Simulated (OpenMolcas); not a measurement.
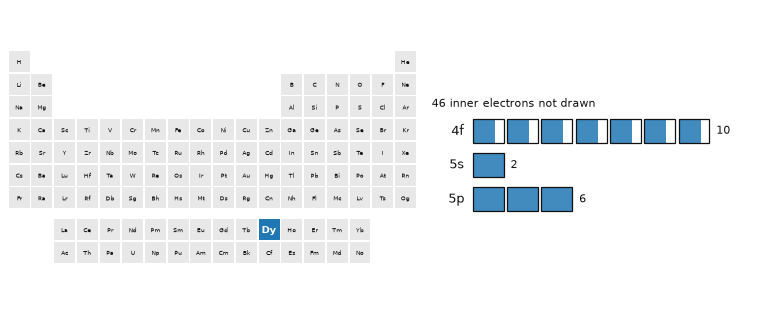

Figure 1. Left, the place of dysprosium in the periodic table; right, the outer shells of the leading configuration of the lowest level: a box for each of the 2l + 1 orbitals, shaded by the share of the shell that is filled, with the electron count at the right.

**Multiconfigurational calculation for Dy²⁺ (part 1 of 2)**

Dy²⁺, among 8 point charges of −1 e at 2.64 Å, cube (Oh), whose field is part of the energies. Computed at this level: state-averaged CASSCF, active space 10 electrons in the shell 4f, basis ANO-RCC-VDZP, DKH2 scalar Hamiltonian, spin-orbit coupling by RASSI with atomic mean-field integrals (OpenMolcas).

**Log (extracts)**
```
--- SEWARD ---
Basis set label: DY.ANO-RCC...7S6P4D2F1G.

      Electronic valence basis set:
      ------------------
      Associated Effective Charge  66.000000 au
      Associated Actual Charge     66.000000 au
      Nuclear Model: Point charge

      Shell  nPrim  nBasis  Cartesian Spherical Contaminant
         s      25       7        X
         p      22       6        X
         d      15       4                 X
         f      11       2                 X
         g       4       1                 X
                  Relativistic Douglas-Kroll-Hess integrals:
                    - DKH order of Hamiltonian: 2
                    - DKH order of Properties : 0
                  Atomic mean-field integrals
--- RASSCF ---
Wave function specifications:
      -----------------------------

      Number of closed shell electrons          54
      Number of electrons in active shells      10
      Max number of holes in RAS1 space          0
      Max nr of electrons in RAS3 space          0
      Number of inactive orbitals               27
      Number of active orbitals                  7
      Number of secondary orbitals              34
      Spin quantum number                      2.0
      State symmetry                             1
Orbital specifications:
      -----------------------

      Symmetry species                           1   2
                                                ag  au
      Frozen orbitals                            0   0
      Inactive orbitals                         15  12
      Active orbitals                            0   7
      RAS1 orbitals                              0   0
      RAS2 orbitals                              0   7
      RAS3 orbitals                              0   0
      Secondary orbitals                        21  13
      Deleted orbitals                           0   0
      Number of basis functions                 36  32
      Number of CSFs                            35
      Number of root(s) required                35
      Iter CI   SX   CI       RASSCF       Energy    max ROT     max BLB   max BLB  Level Ln srch  Step   QN
          iter iter root      energy       change     param      element    value   shift minimum  type update
 Nr of preliminary CI iterations:   1
      Total energies have been shifted. Add               -12000.00 au
        1   1    9    0  -148.88958506    0.00E+00  -3.03E-02   16  29 2 -1.11E-01*  0.02   0.00    SX    NO
        2   1    8    0  -148.88466392    4.92E-03* -3.57E-02   14  27 2  1.36E-01*  0.00   0.00    SX    NO
        3   1    9    0  -148.87336516    1.13E-02* -4.45E-02   16  29 2 -1.67E-01*  0.08   0.00    SX    NO
        4   1    8    0  -148.85688522    1.65E-02* -5.37E-02   18  31 2  2.10E-01*  0.00   0.00    SX    NO
        5   1    9    0  -148.83656144    2.03E-02* -3.50E-02   16  29 2 -2.43E-01*  0.14   0.45    SX   YES
        6   1    8    0  -148.90261379   -6.61E-02*  6.19E-03   14  27 2  4.84E-02*  0.00   0.84    QN   YES
        7   1    8    0  -148.90520584   -2.59E-03*  5.30E-04   18  31 2 -3.79E-03*  0.00   0.93    QN   YES
        8   1    6    0  -148.90522472   -1.89E-05* -7.50E-05   12  20 1  1.24E-04*  0.00   1.00    QN   YES
        9   1    6    0  -148.90522476   -3.36E-08*  1.52E-05    9  25 2 -1.12E-05   0.00   0.99    QN   YES
       10   1    4    0  -148.90522476   -8.06E-10   1.30E-06   10  23 1  3.07E-06   0.00   0.92    QN   YES
      Convergence after 10 iterations
       11   1    4    0  -148.90522476   -2.55E-11   1.30E-06   12  20 1 -2.27E-07   0.00   0.92    QN   YES
      Natural orbitals and occupation numbers for root  1
      sym 2:   1.434325   1.203877   1.497716   1.497716   1.434325   1.434325   1.497716
      Natural orbitals and occupation numbers for root  2
      sym 2:   1.501184   1.262764   1.505791   1.422846   1.539032   1.270140   1.498242
      Natural orbitals and occupation numbers for root  3
      sym 2:   1.428934   1.263874   1.270986   1.533687   1.503382   1.498900   1.500237
::    RASSCF root number  1 Total energy: -12148.98028196
::    RASSCF root number  2 Total energy: -12148.98020691
::    RASSCF root number  3 Total energy: -12148.98020691
::    RASSCF root number  4 Total energy: -12148.98020691
::    RASSCF root number  5 Total energy: -12148.98014806
::    RASSCF root number  6 Total energy: -12148.98014806
::    RASSCF root number  7 Total energy: -12148.98014806
::    RASSCF root number  8 Total energy: -12148.98011762
::    RASSCF root number  9 Total energy: -12148.97968606
::    RASSCF root number 10 Total energy: -12148.97968606
::    RASSCF root number 11 Total energy: -12148.97968606
::    RASSCF root number 12 Total energy: -12148.97967496
::    RASSCF root number 13 Total energy: -12148.97967496
::    RASSCF root number 14 Total energy: -12148.90568564
::    RASSCF root number 15 Total energy: -12148.90523251
::    RASSCF root number 16 Total energy: -12148.90523251
::    RASSCF root number 17 Total energy: -12148.90523251
::    RASSCF root number 18 Total energy: -12148.90523169
::    RASSCF root number 19 Total energy: -12148.90507002
::    RASSCF root number 20 Total energy: -12148.90507002
::    RASSCF root number 21 Total energy: -12148.90507002
::    RASSCF root number 22 Total energy: -12148.86296277
::    RASSCF root number 23 Total energy: -12148.86282342
::    RASSCF root number 24 Total energy: -12148.86282342
::    RASSCF root number 25 Total energy: -12148.86282342
::    RASSCF root number 26 Total energy: -12148.86272739
::    RASSCF root number 27 Total energy: -12148.86272739
::    RASSCF root number 28 Total energy: -12148.86186523
::    RASSCF root number 29 Total energy: -12148.86186523
::    RASSCF root number 30 Total energy: -12148.86186523
--- RASSCF ---
Wave function specifications:
      -----------------------------

      Number of closed shell electrons          54
      Number of electrons in active shells      10
      Max number of holes in RAS1 space          0
      Max nr of electrons in RAS3 space          0
      Number of inactive orbitals               27
      Number of active orbitals                  7
      Number of secondary orbitals              34
      Spin quantum number                      1.0
      State symmetry                             1
Orbital specifications:
      -----------------------

      Symmetry species                           1   2
                                                ag  au
      Frozen orbitals                            0   0
      Inactive orbitals                         15  12
      Active orbitals                            0   7
      RAS1 orbitals                              0   0
      RAS2 orbitals                              0   7
      RAS3 orbitals                              0   0
      Secondary orbitals                        21  13
      Deleted orbitals                           0   0
      Number of basis functions                 36  32
      Number of CSFs                           210
      Number of root(s) required               162
      Iter CI   SX   CI       RASSCF       Energy    max ROT     max BLB   max BLB  Level Ln srch  Step   QN
          iter iter root      energy       change     param      element    value   shift minimum  type update
 Nr of preliminary CI iterations:   1
        1   1    0    0-12148.80402598    0.00E+00   0.00E+00   14  27 2 -9.53E-03*  0.00   0.00    SX    NO
      Natural orbitals and occupation numbers for root  1
      sym 2:   1.416643   1.419609   1.440240   1.404884   1.443241   1.437021   1.438362
      Natural orbitals and occupation numbers for root  2
      sym 2:   1.440104   1.404760   1.443468   1.419481   1.416499   1.437054   1.438635
      Natural orbitals and occupation numbers for root  3
      sym 2:   1.419922   1.420349   1.405337   1.440345   1.436693   1.435576   1.441777
::    RASSCF root number  1 Total energy: -12148.89137388
::    RASSCF root number  2 Total energy: -12148.89137388
::    RASSCF root number  3 Total energy: -12148.89137388
::    RASSCF root number  4 Total energy: -12148.89136096
::    RASSCF root number  5 Total energy: -12148.89136096
::    RASSCF root number  6 Total energy: -12148.89134918
::    RASSCF root number  7 Total energy: -12148.89134918
::    RASSCF root number  8 Total energy: -12148.89134918
::    RASSCF root number  9 Total energy: -12148.89129138
::    RASSCF root number 10 Total energy: -12148.89126930
::    RASSCF root number 11 Total energy: -12148.89126930
::    RASSCF root number 12 Total energy: -12148.89126930
::    RASSCF root number 13 Total energy: -12148.89125813
::    RASSCF root number 14 Total energy: -12148.89125813
::    RASSCF root number 15 Total energy: -12148.89125813
::    RASSCF root number 16 Total energy: -12148.86676753
::    RASSCF root number 17 Total energy: -12148.86676753
::    RASSCF root number 18 Total energy: -12148.86676753
::    RASSCF root number 19 Total energy: -12148.86671704
::    RASSCF root number 20 Total energy: -12148.86671704
::    RASSCF root number 21 Total energy: -12148.86650450
::    RASSCF root number 22 Total energy: -12148.86650450
::    RASSCF root number 23 Total energy: -12148.86650450
::    RASSCF root number 24 Total energy: -12148.86631361
::    RASSCF root number 25 Total energy: -12148.86631361
::    RASSCF root number 26 Total energy: -12148.86631361
::    RASSCF root number 27 Total energy: -12148.85718072
::    RASSCF root number 28 Total energy: -12148.85718072
::    RASSCF root number 29 Total energy: -12148.85711838
::    RASSCF root number 30 Total energy: -12148.85711838
--- RASSCF ---
Wave function specifications:
      -----------------------------

      Number of closed shell electrons          54
      Number of electrons in active shells      10
      Max number of holes in RAS1 space          0
      Max nr of electrons in RAS3 space          0
      Number of inactive orbitals               27
      Number of active orbitals                  7
      Number of secondary orbitals              34
      Spin quantum number                      0.0
      State symmetry                             1
Orbital specifications:
      -----------------------

      Symmetry species                           1   2
                                                ag  au
      Frozen orbitals                            0   0
      Inactive orbitals                         15  12
      Active orbitals                            0   7
      RAS1 orbitals                              0   0
      RAS2 orbitals                              0   7
      RAS3 orbitals                              0   0
      Secondary orbitals                        21  13
      Deleted orbitals                           0   0
      Number of basis functions                 36  32
      Number of CSFs                           196
      Number of root(s) required               162
      Iter CI   SX   CI       RASSCF       Energy    max ROT     max BLB   max BLB  Level Ln srch  Step   QN
          iter iter root      energy       change     param      element    value   shift minimum  type update
 Nr of preliminary CI iterations:   1
        1   1    0    0-12148.72887531    0.00E+00   0.00E+00   17  30 2 -1.67E-02*  0.00   0.00    SX    NO
      Natural orbitals and occupation numbers for root  1
      sym 2:   1.265441   1.094638   1.658199   1.267876   1.336654   1.632171   1.745022
      Natural orbitals and occupation numbers for root  2
      sym 2:   1.746046   1.094635   1.265547   1.336438   1.268211   1.657725   1.631399
      Natural orbitals and occupation numbers for root  3
      sym 2:   1.719821   1.094695   1.340808   1.262442   1.661489   1.658493   1.262251
::    RASSCF root number  1 Total energy: -12148.83720808
::    RASSCF root number  2 Total energy: -12148.83720808
::    RASSCF root number  3 Total energy: -12148.83720808
::    RASSCF root number  4 Total energy: -12148.83717722
::    RASSCF root number  5 Total energy: -12148.83716534
::    RASSCF root number  6 Total energy: -12148.83716534
::    RASSCF root number  7 Total energy: -12148.83716534
::    RASSCF root number  8 Total energy: -12148.83715529
::    RASSCF root number  9 Total energy: -12148.83715529
::    RASSCF root number 10 Total energy: -12148.83695809
::    RASSCF root number 11 Total energy: -12148.83695809
::    RASSCF root number 12 Total energy: -12148.83695809
::    RASSCF root number 13 Total energy: -12148.83692279
::    RASSCF root number 14 Total energy: -12148.83692279
::    RASSCF root number 15 Total energy: -12148.83692241
::    RASSCF root number 16 Total energy: -12148.83692241
::    RASSCF root number 17 Total energy: -12148.83692241
::    RASSCF root number 18 Total energy: -12148.82117900
::    RASSCF root number 19 Total energy: -12148.82117900
::    RASSCF root number 20 Total energy: -12148.82063407
::    RASSCF root number 21 Total energy: -12148.82063407
::    RASSCF root number 22 Total energy: -12148.82063407
::    RASSCF root number 23 Total energy: -12148.80889926
::    RASSCF root number 24 Total energy: -12148.80889926
::    RASSCF root number 25 Total energy: -12148.80889926
::    RASSCF root number 26 Total energy: -12148.80824539
::    RASSCF root number 27 Total energy: -12148.80824539
::    RASSCF root number 28 Total energy: -12148.80811455
::    RASSCF root number 29 Total energy: -12148.80811455
::    RASSCF root number 30 Total energy: -12148.80811455
```

(Continued in part 2.) Outcome of the run: converged.

Cost: the OpenMolcas run behind this needed 71 s of wall time on one thread of Intel Xeon 6975P-C (Granite Rapids). Command: `OMP_NUM_THREADS=1 MOLCAS_MEM=2252 MOLCAS_PROJECT=a pymolcas a.inp > a.log`. The host was shared with other jobs, which can slow a run.
